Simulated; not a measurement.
# Band gap of As2S3 (layers cut from the bulk crystal) from density functionals to GW

What gap does each level of theory give for As2S3 (layers cut from the bulk crystal), and in what time?

Calculated with an electronic-structure code; density functionals, hybrids and G0W0, plane waves, PAW.

### 1. Set-up

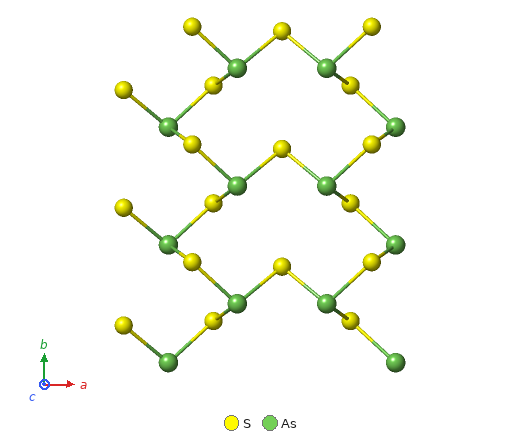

Start, viewed from above; sulfur yellow, arsenic green. 1×3×1 cells are drawn.

The cell holds 10 atoms: 6 S and 4 As. Cell: a = 11.400 Å, b = 4.238 Å, c = 28.500 Å, α = 90.0°, β = 90.0°, γ = 90.0°. It derives from As2S3. Vacuum lies along c.

Structure file:

```cif
data_structure
_symmetry_space_group_name_H-M 'P 1'
_symmetry_Int_Tables_number 1
_cell_length_a 11.3999
_cell_length_b 4.2380
_cell_length_c 28.5000
_cell_angle_alpha 90.000
_cell_angle_beta 90.000
_cell_angle_gamma 90.016
_cell_volume 1376.92
loop_
_atom_site_label
_atom_site_type_symbol
_atom_site_fract_x
_atom_site_fract_y
_atom_site_fract_z
_atom_site_occupancy
S1 S 0.84111 0.48870 0.45322 1
S2 S 0.40799 0.48877 0.45317 1
As3 As 0.98330 0.13562 0.47635 1
As4 As 0.26574 0.13568 0.47631 1
S5 S 0.62456 0.95060 0.48910 1
S6 S 0.12456 0.45060 0.51090 1
As7 As 0.76574 0.63568 0.52369 1
As8 As 0.48330 0.63562 0.52365 1
S9 S 0.90799 0.98877 0.54683 1
S10 S 0.34111 0.98870 0.54678 1
```

The structure was relaxed with PBE-D3(BJ). The runs that relaxed it are not among those shown. The Coulomb interaction is cut off across the vacuum.

The logs state that the PAW files were generated under PBE.

### 2. PBE on the 2×4×1 mesh

Levels along a band path and on the mesh show where this functional puts the band edges.

This step: DFT, PBE, plane waves, PAW; PAW set soft_1.

Contents of input.yaml:

```yaml
crystal:
  lattice:
    - [11.3996510795, -0.0691306813, 0.0]
    - [0.0245400751, 4.2379591174, 0.0]
    - [0.0, 0.0, 28.5]
  atoms:
    - { symbol: S, position: [0.841108128, 0.4887021618, 0.4532245539] }
    - { symbol: S, position: [0.4079922108, 0.4887692093, 0.4531741895] }
    - { symbol: As, position: [0.9832958813, 0.1356161362, 0.4763488032] }
    - { symbol: As, position: [0.2657356558, 0.1356790648, 0.4763137362] }
    - { symbol: S, position: [0.624558124, 0.9506034279, 0.4891016343] }
    - { symbol: S, position: [0.124558124, 0.4506034279, 0.5108983657] }
    - { symbol: As, position: [0.7657356558, 0.6356790648, 0.5236862638] }
    - { symbol: As, position: [0.4832958813, 0.6356161362, 0.5236511968] }
    - { symbol: S, position: [0.9079922108, 0.9887692093, 0.5468258105] }
    - { symbol: S, position: [0.341108128, 0.9887021618, 0.5467754461] }
  periodic: [true, true, false]
kpoints:
  mp_grid: { grid: [2, 4, 1] }
  band_path:
    path: [[0, 0, 0], [0.5, 0, 0], [0.5, 0.5, 0], [0, 0.5, 0], [0, 0, 0]]
    npoints: 10
hamiltonian:
  xc: pbe
  pseudopotentials: { kind: paw, paw: { folder: soft_1 } }
scf:
  occupations: { method: fermi_dirac, width: 0.02 }
  n_extra_bands: 7
output:
  eigenvalues: true
  write_density: true
  write_potential: true
  elf: true
  volumetric_format: npy
```

Started as:

```
$ dft run input.yaml --threads 8 --pin off --max-ram 17510MiB --backend cpu --events-out ev --progress --plain --runs-dir out
```

Numbers of over 12 decimals in the logs are rounded to 6 here.

The program printed:

```text
scf.n_extra_bands = 7 over 48 filled bands (N_el = 96.0): the run solves 55 bands
Engine: dft, x86_64-unknown-linux-gnu
Pseudopotentials: kind: paw
Pseudopotential: S, paw, valence charge 6, recommended cutoff 420 eV (normal), soft_1/S.paw
Pseudopotential: As, paw, valence charge 15, recommended cutoff 420 eV (normal), soft_1/As.paw
Functional definition: PBE
  parameter kappa = 0.804
  parameter beta = 0.066725
  exchange = pbe_x(kappa = kappa, mu = beta*pi^2/3)
  correlation = pbe_c(beta = beta)
Crystal: 10 atoms, lattice volume = 1376.919 Å³
Basis set: ecut = 420 eV, 26895 PW (Γ)
Bands: 55, of which v1, the nominal top of the filled ones, is band 48 counted from 1 (47 counted from 0)
Symmetry: 2 space group operations
Space group: Pc (ITA 7), of the structure as read, at distance tolerance 1.1e-4 Å
k-points: 6 of 8 (time reversal used)
Non-local potential: S, projectors of the file, l = 0: 2, l = 1: 2, l = 2: 1
Non-local potential: As, projectors of the file, l = 0: 2, l = 1: 2, l = 2: 3, l = 3: 1
PAW form: soft (Blöchl's): semilocal exchange-correlation on the pseudo side does not see the compensation charge
PAW one-centre angular grid: S, 110 points (default); XC on 64 Gauss nodes
PAW one-centre angular grid: As, 590 points (default); XC on 64 Gauss nodes
Initial density: superposition of atomic densities (neutral atoms: chi_scale 0, normalization atom)
Initial wavefunctions: pseudopotential atomic-orbital guess
Functional: x = pbe(κ = 0.804, μ = 0.219515), c = pbe(β = 0.066725)
SCF iter   1: F=—  HF=-24839.567168 eV  |F-HF|=—  |Δ(HF+E_count)|=         —  Δρ=1.68e-2  dr2=5.61e0  ethr=3.10e-3  ⟨swp⟩=11.0  Hψ=1734  notcnv=0
preconditioner: auto → Resta (q_TF=auto, 1.750 Å⁻¹)  ε∞=1.7  [insulator: Δε(μ)=2.569 eV  Ē_g=8.941 eV  σ=0.020 eV  W_gap=1.00  n_scr=126 (ndim 8)  ℏωp=7.5 eV  f_vac=0.784  D(μ)=0.00/eV (n_scr^D=0)  ε∞_Penn≈1.7  vacuum switching on, ρ_ref=5.8e-3 e/Å³]
SCF iter   2: F=—  HF=-24838.385124 eV  |F-HF|=—  |Δ(HF+E_count)|=    1.18e0  Δρ=8.14e-3  dr2=1.02e0  ethr=3.10e-3  ⟨swp⟩=3.8  Hψ=626  notcnv=0  defer=10
SCF iter   3: F=—  HF=-24838.197089 eV  |F-HF|=—  |Δ(HF+E_count)|=   1.88e-1  Δρ=4.07e-3  dr2=1.65e-1  ethr=1.06e-3  ⟨swp⟩=3.7  Hψ=642  notcnv=0  defer=10
SCF iter   4: F=—  HF=-24838.183082 eV  |F-HF|=—  |Δ(HF+E_count)|=   1.40e-2  Δρ=1.25e-3  dr2=1.55e-2  ethr=1.71e-4  ⟨swp⟩=3.0  Hψ=567  notcnv=0  defer=10
SCF iter   5: F=—  HF=-24838.183206 eV  |F-HF|=—  |Δ(HF+E_count)|=   1.24e-4  Δρ=2.72e-4  dr2=1.64e-3  ethr=1.61e-5  ⟨swp⟩=3.0  Hψ=661  notcnv=0  defer=10
SCF iter   6: F=—  HF=-24838.182984 eV  |F-HF|=—  |Δ(HF+E_count)|=   2.22e-4  Δρ=8.34e-5  dr2=6.71e-5  ethr=1.71e-6  ⟨swp⟩=2.5  Hψ=497  notcnv=0  defer=10
SCF iter   7: F=—  HF=-24838.183054 eV  |F-HF|=—  |Δ(HF+E_count)|=   7.00e-5  Δρ=2.88e-5  dr2=7.99e-6  ethr=6.99e-8  ⟨swp⟩=2.7  Hψ=649  notcnv=0  defer=10
SCF iter   8: F=—  HF=-24838.183053 eV  |F-HF|=—  |Δ(HF+E_count)|=   6.79e-7  Δρ=5.83e-6  dr2=4.77e-7  ethr=8.32e-9  ⟨swp⟩=3.0  Hψ=701  notcnv=0  defer=10
SCF iter   9: F=-24838.183054 eV  HF=-24838.183054 eV  |F-HF|=4.74e-8  |Δ(HF+E_count)|=   9.03e-8  Δρ=1.89e-6  dr2=8.53e-8  ethr=1.04e-10  ⟨swp⟩=15.8  Hψ=1468  notcnv=0
SCF 1 converged in 9 iterations: F = -24838.183054 eV  dr2 = 8.53e-8
[...]
NSCF: frozen V_eff on 41 k-points
WARN: The output density's exchange-correlation potential varies sharply where the density is thin. Do not read a vacuum level from v_tot or v_xc, or from such a field of the output density. On a cell that repeats whose density bears no net charge and no dipole along the vacuum's axis use v_es (v_loc + v_h of the components); under efield.dipole_correction with no amplitude use v_es + v_field, which holds any externa [...]
SCF converged after 9 iterations
Free energy (F): -24838.183054 eV
Harris-Foulkes:  -24838.183054 eV  (|F-HF|=4.74e-8)
Internal energy: -24838.183054 eV  (E = F + TS)
E sigma→0 (E₀):  -24838.183054 eV
Fermi energy:    -4.786590 eV
--- Per-component energies (eV) ---
  E_band       = -2286.966780
  E_kinetic    = 1010.214212
  E_local      = -113668.395720  (includes V_loc(G=0)·N_el)
  E_nonlocal   = -1360.288883
  E_hartree    = 56511.689288
  E_xc         = -808.113523
  E_vxc        = -781.396714  (∫ρ·V_xc dr)
  E_paw        = -11706.540691  (= ΣΔE_a)
  E_vpaw       = -510.495990  (= ΣTr[D̂ρ^β])
  E_aug_tail   = -0.000028  (compensation charges beyond the density's cutoff)
  E_ewald      = 45183.252292
  E_smearing   = -0.000000  (= −TS)
  E_closure    = 0.000000  (closes the sum)
  Σ components = -24838.183054   (vs F -24838.183054, Δ=0.00e0)
--- Band table (eV; the first three rows and the last of 6) ---
  k-point 0: bands = [... 44 lower, -6.4092, -6.3127, -6.1729, -6.0495, -3.7771, -3.2879, -3.0576, -3.0403, ... 3 higher]
  k-point 1: bands = [... 44 lower, -6.3610, -6.2815, -6.2497, -5.8109, -3.4470, -3.3352, -2.7530, -2.5714, ... 3 higher]
  k-point 2: bands = [... 44 lower, -6.4349, -6.4349, -6.2849, -6.2849, -2.8499, -2.8499, -1.9895, -1.9895, ... 3 higher]
  k-point 5: bands = [... 44 lower, -6.3596, -6.3592, -5.8713, -5.8688, -2.8786, -2.8773, -2.4055, -2.4054, ... 3 higher]
```

Wall time 24 s (8 threads of AMD EPYC 7B13 (Zen 3), shared host); peak memory 4.4 GiB; 3 min of CPU time.

This step gave:

```yaml
filled_bands: 48
gap: 2.034 eV
valence_top_at: k = (0.000, 0.250, 0.000)
conduction_bottom_at: Γ
least_direct_gap: 2.272 eV
cell_height: 28.50 Å
thickness_between_outer_atoms: 2.669 Å
ionisation_potential_top_face: 5.811 eV
electron_affinity_top_face: 3.777 eV
```

Over mesh and path the gap is 2.034 eV, from k = (0.000, 0.250, 0.000) to k = Γ. The least direct gap found is 2.272 eV, at k = Γ. The program's warnings for this run: xc potential rough in thin density.

### 3. PBE+SOC on the 2×4×1 mesh

This run has two-component orbitals with spin-orbit coupling.

This step: DFT, PBE with spin-orbit coupling, plane waves, PAW; PAW set soft_1.

input.yaml, as its differences from that of step 2:

```diff
@@ -20,15 +20,19 @@
   band_path:
-    path: [[0, 0, 0], [0.5, 0, 0], [0.5, 0.5, 0], [0, 0.5, 0], [0, 0, 0]]
-    npoints: 10
+    path:
+      - [0.0, 0.0, 0.0]
+      - [0.5, 0.0, 0.0]
+      - [0.5, 0.5, 0.0]
+      - [0.0, 0.5, 0.0]
+      - [0.0, 0.25, 0.0]
+    npoints: 1
 hamiltonian:
   xc: pbe
-  pseudopotentials: { kind: paw, paw: { folder: soft_1 } }
+  pseudopotentials: { kind: paw_fr, paw: { folder: soft_1 } }
 scf:
-  occupations: { method: fermi_dirac, width: 0.02 }
-  n_extra_bands: 7
+  occupations: { method: fixed }
+  n_extra_bands: 14
+magnetization:
+  noncollinear: true
+  spin_orbit: true
 output:
   eigenvalues: true
-  write_density: true
-  write_potential: true
-  elf: true
-  volumetric_format: npy
```

The program printed:

```text
[...]
non-collinear run that drives no moment, with spin-orbit: no starting moment large enough to seed its density (crystal.atoms[].spin), no starting occupations that ask for one, no magnetisation constraint and no magnetic field, so the semilocal B_xc is pinned to zero
Crystal: 10 atoms, lattice volume = 1376.919 Å³
Basis set: ecut = 420 eV, 26895 PW (Γ)
Bands: 110, of which v1, the nominal top of the filled ones, is band 96 counted from 1 (95 counted from 0)
Symmetry: 2 space group operations + 2 with time reversal
[...]
k-points: 6 of 8 (time reversal used)
Projection manifold: j_resolved (fully-relativistic pseudo-atomic orbitals)
[...]
site 5: m = (+0.0000, +0.0000, +0.0000) μB, |m| = 0.0000 μB  (R = 0.95 Å)
  site 6: m = (+0.0000, +0.0000, +0.0000) μB, |m| = 0.0000 μB  (R = 0.94 Å)
  site 7: m = (+0.0000, +0.0000, +0.0000) μB, |m| = 0.0000 μB  (R = 0.94 Å)
  site 8: m = (+0.0000, +0.0000, +0.0000) μB, |m| = 0.0000 μB  (R = 0.94 Å)
  site 9: m = (+0.0000, +0.0000, +0.0000) μB, |m| = 0.0000 μB  (R = 0.94 Å)
Free energy (F): -24838.718713 eV
[...]
Internal energy: -24838.718713 eV  (E = F + TS)
E sigma→0 (E₀):  -24838.718713 eV
Fermi energy:    -5.810077 eV
[...]
--- Band table (eV; the first three rows and the last of 6) ---
  k-point 0: bands = [... 92 lower, -6.1697, -6.1697, -6.0462, -6.0462, -3.7805, -3.7805, -3.3040, -3.3040, ... 10 higher]
  k-point 1: bands = [... 92 lower, -6.2469, -6.2464, -5.8101, -5.8101, -3.4587, -3.4586, -3.3286, -3.3286, ... 10 higher]
  k-point 2: bands = [... 92 lower, -6.2835, -6.2835, -6.2833, -6.2833, -2.8543, -2.8543, -2.8542, -2.8542, ... 10 higher]
  k-point 5: bands = [... 92 lower, -5.8805, -5.8805, -5.8595, -5.8595, -2.9188, -2.9188, -2.8459, -2.8459, ... 10 higher]
[key lines of the parts left out:]
SCF converged after 10 iterations
Magnetization: |M| = 0.0000 μB,  M = (+0.0000, +0.0000, +0.0000) μB
```

Wall time 73 s (8 threads); peak memory 12 GiB; 9.2 min of CPU time.

Numbers from this step:

| Property | Result |
| --- | --- |
| gap | 2.030 eV |
| valence top at | k = (0.000, 0.250, 0.000) |
| conduction bottom at | Γ |
| least direct gap | 2.266 eV |
| cell height | 28.50 Å |
| thickness between outer atoms | 2.669 Å |
| ionisation potential (top face) | 5.810 eV |
| electron affinity (top face) | 3.780 eV |

Over mesh and listed points the gap is 2.030 eV, from k = (0.000, 0.250, 0.000) to k = Γ. The least direct gap found is 2.266 eV, at k = Γ. PBE+SOC against PBE: 2.030 − 2.034 = −0.004 eV, with the same mesh, set of files (read in its fully relativistic form for the spin-orbit run) and cutoff, and both edges at the same k points. The spin-orbit run sees mesh and listed points alone, so its gap is an upper bound: the coupling can move an edge off these points, the more so as this crystal has no centre of inversion, and the change over the zone, its sign included where it is small, is not known.

### 4. HSE06 on the 2×4×1 mesh

HSE06 mixes in a quarter of exact exchange at short range.

This step: DFT, HSE06, plane waves, PAW; PAW set soft_1.

input.yaml, as its differences from that of step 3:

```diff
@@ -28,11 +28,12 @@
 hamiltonian:
-  xc: pbe
-  pseudopotentials: { kind: paw_fr, paw: { folder: soft_1 } }
+  xc: hse06
+  pseudopotentials: { kind: paw, paw: { folder: soft_1 } }
 scf:
   occupations: { method: fixed }
-  n_extra_bands: 14
-magnetization:
-  noncollinear: true
-  spin_orbit: true
+  n_extra_bands: 7
 output:
   eigenvalues: true
+  write_density: true
+  write_potential: true
+  elf: true
+  volumetric_format: npy
```

The program printed:

```text
[...]
davidson cushion auto → on  (no smearing: the cushion is to keep the highest requested band from converging to the state above it; pin scf.eigensolver.cushion to override)
Crystal: 10 atoms, lattice volume = 1376.919 Å³
Basis set: ecut = 420 eV, 26895 PW (Γ)
Bands: 55, of which v1, the nominal top of the filled ones, is band 48 counted from 1 (47 counted from 0)
Symmetry: 2 space group operations
[...]
k-points: 6 of 8 (time reversal used)
[...]
k-point 0: bands = [... 44 lower, -7.1717, -6.9110, -6.8830, -6.6691, -3.4688, -3.0085, -2.7262, -2.7073, ... 3 higher]
  k-point 1: bands = [... 44 lower, -7.0244, -7.0207, -6.9011, -6.4120, -3.1059, -2.9927, -2.3748, -2.1704, ... 3 higher]
  k-point 2: bands = [... 44 lower, -7.0997, -7.0997, -6.9361, -6.9361, -2.4747, -2.4747, -1.5961, -1.5961, ... 3 higher]
  k-point 5: bands = [... 44 lower, -7.0102, -7.0099, -6.4914, -6.4885, -2.4875, -2.4862, -2.0071, -2.0069, ... 3 higher]
  the weakly bound empty levels are not read free of the cell's end (exact_exchange)
[key lines of the parts left out:]
Free energy (F): -24845.460154 eV
Fermi energy:    -6.411980 eV
```

The job ended after 3.7 min (8 threads; peak memory 3.8 GiB).

Numbers from this step:

- gap: 2.943 eV
- valence top at: k = (0.000, 0.250, 0.000)
- conduction bottom at: Γ
- least direct gap: 3.200 eV
- ionisation potential (top face): 6.412 eV
- electron affinity (top face): 3.469 eV
- exact-exchange fraction: 0.25

Over mesh and listed points the gap is 2.943 eV, from k = (0.000, 0.250, 0.000) to k = Γ. The least direct gap found is 3.200 eV, at k = Γ. HSE06 against PBE: 2.943 − 2.034 = +0.909 eV, with the same mesh, files and cutoff, and both edges at the same k points. The program's warnings for this run: xc potential rough in thin density.

[end of part 1 of 2]

[Paths, hosts, dates, memory and timing lines, banners, echoed tables and standing remarks are left out of the program output.]

[Logs are printed without paths, hosts, clocks, repeated set-up lines and the standing remarks that a program may print on its own settings, such as how far it seeks lower states.]

[Runs of the session that timed out or met a known fault of the program may be left out.]

[Cells called generated may have been cut or substituted from an entry of the Crystallography Open Database or the Materials Project.]

[Hosts, paths, dates, database ids (printed as entryN), source tags and the programs' standing remarks are cut or masked in the printed files.]
